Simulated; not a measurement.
# Single-point calculation of TaN (part 1 of 2)

TaN (P-62m, 54 atoms in the cell), computed with DFT PBE, scalar-relativistic, plane waves, PAW, no spin polarisation.

The structure derives from an entry of the Crystallography Open Database.

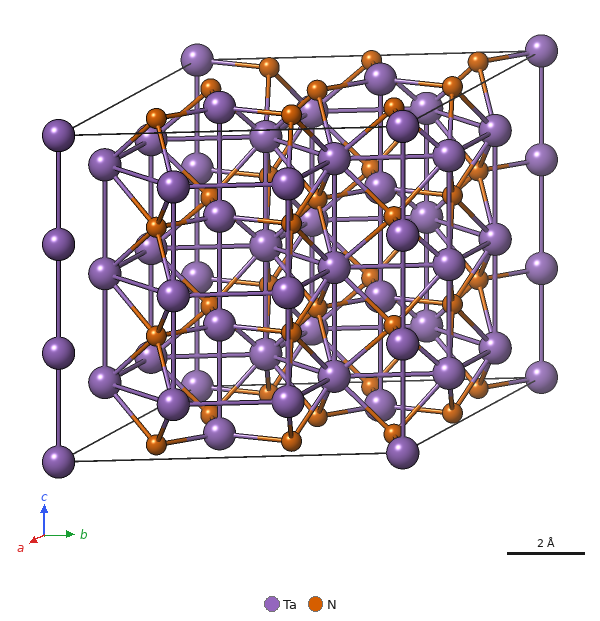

Figure 1. The input geometry (ball-and-stick view of the cell of the calculation, seen slightly off an axis). An atom can appear more than once, as a periodic image.

The input:
```yaml
crystal:
  lattice:
    - [7.794, 4.499868, 0.0]
    - [-7.794, 4.499868, 0.0]
    - [0.0, 0.0, 8.733]
  atoms:
    - { symbol: Ta, position: [0.333333, 0.333333, 0.166667] }
    - { symbol: Ta, position: [0.333333, 0.333333, 0.5] }
    - { symbol: Ta, position: [0.333333, 0.333333, 0.833333] }
    - { symbol: Ta, position: [0.666667, 0.0, 0.166667] }
    - { symbol: Ta, position: [0.666667, 0.0, 0.5] }
    - { symbol: Ta, position: [0.666667, 0.0, 0.833333] }
    - { symbol: Ta, position: [0.0, 0.666667, 0.166667] }
    - { symbol: Ta, position: [0.0, 0.666667, 0.5] }
    - { symbol: Ta, position: [0.0, 0.666667, 0.833333] }
    - { symbol: Ta, position: [0.333333, 1.0, 0.166667] }
    - { symbol: Ta, position: [0.333333, 1.0, 0.5] }
    - { symbol: Ta, position: [0.333333, 1.0, 0.833333] }
    - { symbol: Ta, position: [0.666667, 0.666667, 0.166667] }
    - { symbol: Ta, position: [0.666667, 0.666667, 0.5] }
    - { symbol: Ta, position: [0.666667, 0.666667, 0.833333] }
    - { symbol: Ta, position: [0.0, 0.333333, 0.166667] }
    - { symbol: Ta, position: [0.0, 0.333333, 0.5] }
    - { symbol: Ta, position: [0.0, 0.333333, 0.833333] }
    - { symbol: Ta, position: [0.0, 0.0, 0.0] }
    - { symbol: Ta, position: [0.0, 0.0, 0.333333] }
    - { symbol: Ta, position: [0.0, 0.0, 0.666667] }
    - { symbol: Ta, position: [0.333333, 0.666667, 0.0] }
    - { symbol: Ta, position: [0.333333, 0.666667, 0.333333] }
    - { symbol: Ta, position: [0.333333, 0.666667, 0.666667] }
    - { symbol: Ta, position: [0.666667, 0.333333, 0.0] }
    - { symbol: Ta, position: [0.666667, 0.333333, 0.333333] }
    - { symbol: Ta, position: [0.666667, 0.333333, 0.666667] }
    - { symbol: "N", position: [0.13095, 0.86905, 0.0] }
    - { symbol: "N", position: [0.13095, 0.86905, 0.333333] }
    - { symbol: "N", position: [0.13095, 0.86905, 0.666667] }
    - { symbol: "N", position: [0.464283, 0.535717, 0.0] }
    - { symbol: "N", position: [0.464283, 0.535717, 0.333333] }
    - { symbol: "N", position: [0.464283, 0.535717, 0.666667] }
    - { symbol: "N", position: [0.797617, 0.202383, 0.0] }
    - { symbol: "N", position: [0.797617, 0.202383, 0.333333] }
    - { symbol: "N", position: [0.797617, 0.202383, 0.666667] }
    - { symbol: "N", position: [0.404767, 0.202383, 0.0] }
    - { symbol: "N", position: [0.404767, 0.202383, 0.333333] }
    - { symbol: "N", position: [0.404767, 0.202383, 0.666667] }
    - { symbol: "N", position: [0.7381, 0.86905, 0.0] }
    - { symbol: "N", position: [0.7381, 0.86905, 0.333333] }
    - { symbol: "N", position: [0.7381, 0.86905, 0.666667] }
    - { symbol: "N", position: [0.071433, 0.535717, 0.0] }
    - { symbol: "N", position: [0.071433, 0.535717, 0.333333] }
    - { symbol: "N", position: [0.071433, 0.535717, 0.666667] }
    - { symbol: "N", position: [0.13095, 0.2619, 0.0] }
    - { symbol: "N", position: [0.13095, 0.2619, 0.333333] }
    - { symbol: "N", position: [0.13095, 0.2619, 0.666667] }
    - { symbol: "N", position: [0.464283, 0.928567, 0.0] }
    - { symbol: "N", position: [0.464283, 0.928567, 0.333333] }
    - { symbol: "N", position: [0.464283, 0.928567, 0.666667] }
    - { symbol: "N", position: [0.797617, 0.595233, 0.0] }
    - { symbol: "N", position: [0.797617, 0.595233, 0.333333] }
    - { symbol: "N", position: [0.797617, 0.595233, 0.666667] }
basis:
  ecutwfc: 420
  fft_grid_basis: typed
kpoints:
  mp_grid: { grid: [3, 3, 2] }
hamiltonian:
  xc: pbe
  pseudopotentials: { kind: paw }
scf:
  occupations: { method: gaussian, width: 0.05 }
output:
  forces: true
  stress: false
  eigenvalues: true
  bader: false
  write_density: true
  volumetric_format: npy
```

Launched with:
```bash
dft run input.yaml --threads 8 --pin off --max-ram 16384MiB --backend cpu --events-out ev --progress --plain --runs-dir out
```

What the program printed:
```
Warning: the atoms were moved onto the symmetric positions of the space group found under crystal.symmetry.tolerance 1.0e-5 (fractional; no operation is sought that the atoms, as they stand in a round, miss by more than twice it, and no atom is moved by as much as it), and the run uses the moved positions. Before a round's move an operation carried an atom to 1.19e-5 Å from where it should land, the largest such distance. Atom 22 (counting from 0) moved farthest, by 5.96e-6 Å; the longest move in fractions of the cell, of whichever atom, is 0.05 of the tolerance, in 1 round. To run the atoms as typed, lower crystal.symmetry.tolerance until the operations that they miss are no longer found, or set crystal.symmetry.detect: false (a key that needs symmetry detection or time reversal refuses this as the deck is read). The positions used, in the order of the run's atom list: position: [0.33333333333333337, 0.33333333333333337, 0.16666666666666666]; position: [0.33333333333333337, 0.33333333333333337, 0.5]; position: [0.33333333333333337, 0.33333333333333337, 0.8333333333333333]; position: [0.6666666666666666, 0.0, 0.16666666666666666]; position: [0.6666666666666666, 0.0, 0.5]; position: [0.6666666666666666, 0.0, 0.8333333333333333]; position: [0.0, 0.6666666666666666, 0.16666666666666666]; position: [0.0, 0.6666666666666666, 0.5]; position: [0.0, 0.6666666666666666, 0.8333333333333333]; position: [0.33333333333333337, 1.0, 0.16666666666666666]; position: [0.33333333333333337, 1.0, 0.5]; position: [0.33333333333333337, 1.0, 0.8333333333333333]; position: [0.6666666666666666, 0.6666666666666666, 0.16666666666666666]; position: [0.6666666666666666, 0.6666666666666666, 0.5]; position: [0.6666666666666666, 0.6666666666666666, 0.8333333333333333]; position: [0.0, 0.33333333333333337, 0.16666666666666666]; position: [0.0, 0.33333333333333337, 0.5]; position: [0.0, 0.33333333333333337, 0.8333333333333333]; position: [0.0, 0.0, 0.0]; position: [0.0, 0.0, 0.3333333333333333]; position: [0.0, 0.0, 0.6666666666666666]; position: [0.3333333333333333, 0.6666666666666666, 0.0]; position: [0.3333333333333333, 0.6666666666666666, 0.3333333333333333]; position: [0.3333333333333333, 0.6666666666666666, 0.6666666666666666]; position: [0.6666666666666666, 0.33333333333333337, 0.0]; position: [0.6666666666666666, 0.33333333333333337, 0.3333333333333333]; position: [0.6666666666666666, 0.33333333333333337, 0.6666666666666666]; position: [0.13095, 0.86905, 0.0]; position: [0.13095, 0.86905, 0.3333333333333333]; position: [0.13095, 0.86905, 0.6666666666666666]; position: [0.4642833333333334, 0.5357166666666666, 0.0]; position: [0.4642833333333334, 0.5357166666666666, 0.3333333333333333]; position: [0.4642833333333334, 0.5357166666666666, 0.6666666666666666]; position: [0.7976166666666666, 0.20238333333333333, 0.0]; position: [0.7976166666666666, 0.20238333333333333, 0.3333333333333333]; position: [0.7976166666666666, 0.20238333333333333, 0.6666666666666666]; position: [0.40476666666666666, 0.20238333333333333, 0.0]; position: [0.40476666666666666, 0.20238333333333333, 0.3333333333333333]; position: [0.40476666666666666, 0.20238333333333333, 0.6666666666666666]; position: [0.7381, 0.86905, 0.0]; position: [0.7381, 0.86905, 0.3333333333333333]; position: [0.7381, 0.86905, 0.6666666666666666]; position: [0.07143333333333331, 0.5357166666666666, 0.0]; position: [0.07143333333333331, 0.5357166666666666, 0.3333333333333333]; position: [0.07143333333333331, 0.5357166666666666, 0.6666666666666666]; position: [0.13095, 0.2619, 0.0]; position: [0.13095, 0.2619, 0.3333333333333333]; position: [0.13095, 0.2619, 0.6666666666666666]; position: [0.4642833333333334, 0.9285666666666667, 0.0]; position: [0.4642833333333334, 0.9285666666666667, 0.3333333333333333]; position: [0.4642833333333334, 0.9285666666666667, 0.6666666666666666]; position: [0.7976166666666666, 0.5952333333333333, 0.0]; position: [0.7976166666666666, 0.5952333333333333, 0.3333333333333333]; position: [0.7976166666666666, 0.5952333333333333, 0.6666666666666666]; The lattice was moved too: crystal.lattice keeps the space group found at crystal.symmetry.tolerance 1.0e-5 only nearly: the operation that it misses by the most changes a squared length by the fraction 7.45e-10. The run uses the lattice that is a stretch of the typed one, with no rotation, onto the one that keeps every operation to a double's rounding (on a very oblique basis the stretch itself rounds by more); the deck's lattice vector that moved farthest moved by 1.94e-9 Å. To run the lattice as typed, set crystal.symmetry.detect: false, as for the atoms. crystal.lattice made exact, in Å and degrees: [[7.794000001676674, 4.499867999031972, 0.0], [-7.794000001676674, 4.499867999031972, 0.0], [0.0, 0.0, 8.733]]. Pasted over the deck's crystal.lattice, beside positions in fractional coordinates, it runs the same cell (given as lengths and angles, that cell in the form's own orientation, a rigid turn of the misfit's size from the one run here, for which a checkpoint.post_process_only pass over this run's state can be refused: where this run relaxes nothing, give such a pass this deck's own crystal.lattice, as typed; behind a relaxation, as crystal.lattice, the state's own cell, identity.cell in its checkpoint.json), and a matrix so pasted ends this notice, except on a very skew basis of the lattice, where the rounding of the pasted numbers themselves can read as a misfit: the cell is then moved again, and that move is told again. The lattice as run is in this notice's lattice.as_run_ang field (Run.prep()["deck_notices"] in Python, the deck_notice line of an events file, deck_notices of dft run --dry-run=json, or deck_notices in record.json in the deck's checkpoint.write directory).
Engine: dft, aarch64-unknown-linux-gnu
Pseudopotentials: kind: paw
Pseudopotential: Ta, paw, valence charge 13, recommended cutoff 420 eV (normal), Ta.paw
Pseudopotential: N, paw, valence charge 5, recommended cutoff 420 eV (normal), N.paw
Functional definition: PBE
  parameter kappa = 0.804
  parameter beta = 0.06672455060314922
  exchange = pbe_x(kappa = kappa, mu = beta*pi^2/3)
  correlation = pbe_c(beta = beta)
Crystal: 54 atoms, lattice volume = 612.567 Å³
Basis set: ecut = 420 eV, 11897 PW (Γ), exchange–correlation on 128×128×120 points (8 copies of the dense FFT grid, shifted against one another)
Bands: 297, of which v1, the nominal top of the filled ones, is band 243 counted from 1 (242 counted from 0)
Symmetry: 108 space group operations
Space group: P-62m (ITA 189), of the structure as read, at distance tolerance 8.5e-5 Å
k-points: 6 of 18 (time reversal used)
Non-local potential: Ta, projectors of the file, l = 0: 3, l = 1: 2, l = 2: 2, l = 3: 1
Non-local potential: N, projectors of the file, l = 0: 2, l = 1: 2, l = 2: 1
PAW form: soft (Blöchl's): semilocal exchange-correlation on the pseudo side does not see the compensation charge
PAW one-centre angular grid: Ta, 590 points (default); XC on 64 Gauss nodes
PAW one-centre angular grid: N, 110 points (default); XC on 64 Gauss nodes
Initial density: superposition of atomic densities (neutral atoms: chi_scale 0, normalization atom), corrected by the library's trained network
Initial wavefunctions: pseudopotential atomic-orbital guess
Functional: x = pbe(κ = 0.804, μ = 0.2195149727645171), c = pbe(β = 0.06672455060314922)
SCF iter   1: F=—  HF=-278601.688834 eV  |F-HF|=—  |Δ(HF+E_count)|=         —  Δρ=8.70e-3  dr2=3.91e-1  ethr=1.77e-3  ⟨swp⟩=6.0  Hψ=6738  notcnv=0  defer=111
preconditioner: auto → Resta (q_TF=auto, 2.625 Å⁻¹)  ε∞=7.7  [insulator: Δε(μ)=0.294 eV  Ē_g=9.557 eV  σ=0.050 eV  W_gap=0.67  n_scr=198 (ndim 8)  ℏωp=24.7 eV  f_vac=0.000  D(μ)=23.21/eV (n_scr^D=198)  ε∞_Penn≈7.7]
SCF iter   2: F=—  HF=-278601.658346 eV  |F-HF|=—  |Δ(HF+E_count)|=   3.05e-2  Δρ=4.67e-3  dr2=9.98e-2  ethr=8.05e-5  ⟨swp⟩=2.0  Hψ=2205  notcnv=0  defer=156
SCF iter   3: F=—  HF=-278601.658526 eV  |F-HF|=—  |Δ(HF+E_count)|=   1.80e-4  Δρ=9.41e-4  dr2=4.36e-3  ethr=2.05e-5  ⟨swp⟩=2.0  Hψ=2142  notcnv=0  defer=67
automatic band count: iteration 3 solves 281 bands in place of 297: the levels show a gap, and the empty bands left out lie too high to hold charge; the band table lists the bands solved (type scf.n_extra_bands for more)
SCF iter   4: F=—  HF=-278601.658562 eV  |F-HF|=—  |Δ(HF+E_count)|=   3.55e-5  Δρ=1.78e-4  dr2=1.36e-4  ethr=8.96e-7  ⟨swp⟩=2.0  Hψ=2203  notcnv=0  defer=67
SCF iter   5: F=—  HF=-278601.658389 eV  |F-HF|=—  |Δ(HF+E_count)|=   1.73e-4  Δρ=2.93e-5  dr2=3.39e-6  ethr=2.79e-8  ⟨swp⟩=2.0  Hψ=2283  notcnv=0  defer=67
SCF iter   6: F=—  HF=-278601.659104 eV  |F-HF|=—  |Δ(HF+E_count)|=   7.15e-4  Δρ=4.87e-6  dr2=1.15e-7  ethr=6.98e-10  ⟨swp⟩=2.0  Hψ=2678  notcnv=0  defer=67
SCF iter   7: F=-278601.659104 eV  HF=-278601.659104 eV  |F-HF|=5.24e-10  |Δ(HF+E_count)|=   1.53e-8  Δρ=6.92e-7  dr2=1.83e-9  ethr=2.06e-11  ⟨swp⟩=10.7  Hψ=6602  notcnv=0
SCF 1 converged in 7 iterations: F = -278601.659104 eV  dr2 = 1.83e-9
  greatest PAW one-centre occupation: 1.000 electrons in one spin orbital (limit 2), on the Ta atom at site 26 (counted from 0), in its partial waves of l = 0
```

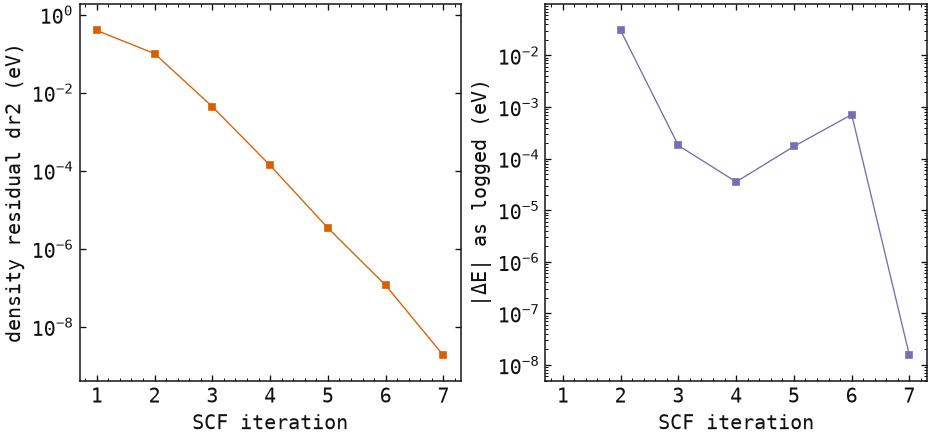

Figure 2. Convergence of the self-consistent field: density residual dr2 and size of the energy change against the SCF iteration. The residual falls at every step.

```
SCF converged after 7 iterations
Free energy (F): -278601.659104 eV
Harris-Foulkes:  -278601.659104 eV  (|F-HF|=5.24e-10)
Internal energy: -278601.629164 eV  (E = F + TS)
E sigma→0 (E₀):  -278601.644134 eV
Entropy (-TS):   -0.029940 eV (-0.554 meV/atom)
Fermi energy:    19.626957 eV
--- Per-component energies (eV) ---
  E_band       = -1961.250301
  E_kinetic    = 13490.144251
  E_local      = -18277.881974  (includes V_loc(G=0)·N_el)
  E_nonlocal   = 1622.671350
  E_hartree    = 6203.820113
  E_xc         = -7553.789426
  E_vxc        = -7617.269503  (∫ρ·V_xc dr)
  E_paw        = -230158.450758  (= ΣΔE_a)
  E_vpaw       = -3586.560870  (= ΣTr[D̂ρ^β])
  E_aug_tail   = 0.007727  (compensation charges beyond the density's cutoff)
  E_ewald      = -43928.150447
  E_smearing   = -0.029940  (= −TS)
  E_closure    = -0.000000  (closes the sum)
  Σ components = -278601.659104   (vs F -278601.659104, Δ=0.00e0)
--- Forces (eV/Å), atoms counted from 1 ---
  atom   1  Ta     0.00000000     0.00000000    -0.00000000
  atom   2  Ta     0.00000000    -0.00000000    -0.00000000
  atom   3  Ta     0.00000000    -0.00000000     0.00000000
  atom   4  Ta     0.00000000    -0.00000000     0.00000000
  atom   5  Ta     0.00000000    -0.00000000     0.00000000
  atom   6  Ta     0.00000000    -0.00000000     0.00000000
  atom   7  Ta     0.00000000    -0.00000000     0.00000000
  atom   8  Ta     0.00000000    -0.00000000    -0.00000000
  atom   9  Ta     0.00000000    -0.00000000     0.00000000
  atom  10  Ta     0.00000000     0.00000000     0.00000000
  atom  11  Ta     0.00000000    -0.00000000    -0.00000000
  atom  12  Ta     0.00000000     0.00000000     0.00000000
  atom  13  Ta     0.00000000     0.00000000     0.00000000
  atom  14  Ta     0.00000000     0.00000000    -0.00000000
  atom  15  Ta     0.00000000     0.00000000    -0.00000000
  atom  16  Ta     0.00000000     0.00000000     0.00000000
  atom  17  Ta     0.00000000     0.00000000    -0.00000000
  atom  18  Ta     0.00000000     0.00000000    -0.00000000
  atom  19  Ta     0.00000000    -0.00000000     0.00000000
  atom  20  Ta     0.00000000     0.00000000     0.00000000
  atom  21  Ta     0.00000000    -0.00000000     0.00000000
  atom  22  Ta     0.00000000     0.00000000     0.00000000
  atom  23  Ta     0.00000000     0.00000000    -0.00000000
  atom  24  Ta     0.00000000    -0.00000000     0.00000000
  atom  25  Ta     0.00000000     0.00000000     0.00000000
  atom  26  Ta     0.00000000    -0.00000000     0.00000000
  atom  27  Ta     0.00000000     0.00000000     0.00000000
  atom  28  N      0.05003503     0.00000000    -0.00000000
  atom  29  N      0.05003503     0.00000000     0.00000000
  atom  30  N      0.05003503     0.00000000     0.00000000
  atom  31  N      0.05003503     0.00000000     0.00000000
  atom  32  N      0.05003503     0.00000000     0.00000000
  atom  33  N      0.05003503     0.00000000     0.00000000
  atom  34  N      0.05003503     0.00000000    -0.00000000
  atom  35  N      0.05003503     0.00000000     0.00000000
  atom  36  N      0.05003503     0.00000000     0.00000000
  atom  37  N     -0.02501752    -0.04333161     0.00000000
  atom  38  N     -0.02501752    -0.04333161     0.00000000
  atom  39  N     -0.02501752    -0.04333161    -0.00000000
  atom  40  N     -0.02501752    -0.04333161    -0.00000000
  atom  41  N     -0.02501752    -0.04333161    -0.00000000
  atom  42  N     -0.02501752    -0.04333161     0.00000000
  atom  43  N     -0.02501752    -0.04333161     0.00000000
  atom  44  N     -0.02501752    -0.04333161     0.00000000
  atom  45  N     -0.02501752    -0.04333161    -0.00000000
  atom  46  N     -0.02501752     0.04333161    -0.00000000
  atom  47  N     -0.02501752     0.04333161     0.00000000
  atom  48  N     -0.02501752     0.04333161     0.00000000
  atom  49  N     -0.02501752     0.04333161     0.00000000
```

Cost: the run behind this (54 atoms in its input) took 15 s on 8 threads of Arm Neoverse V2, with a peak memory of 4.5 GiB. The host was shared, so the time is rough. The program was a development build.
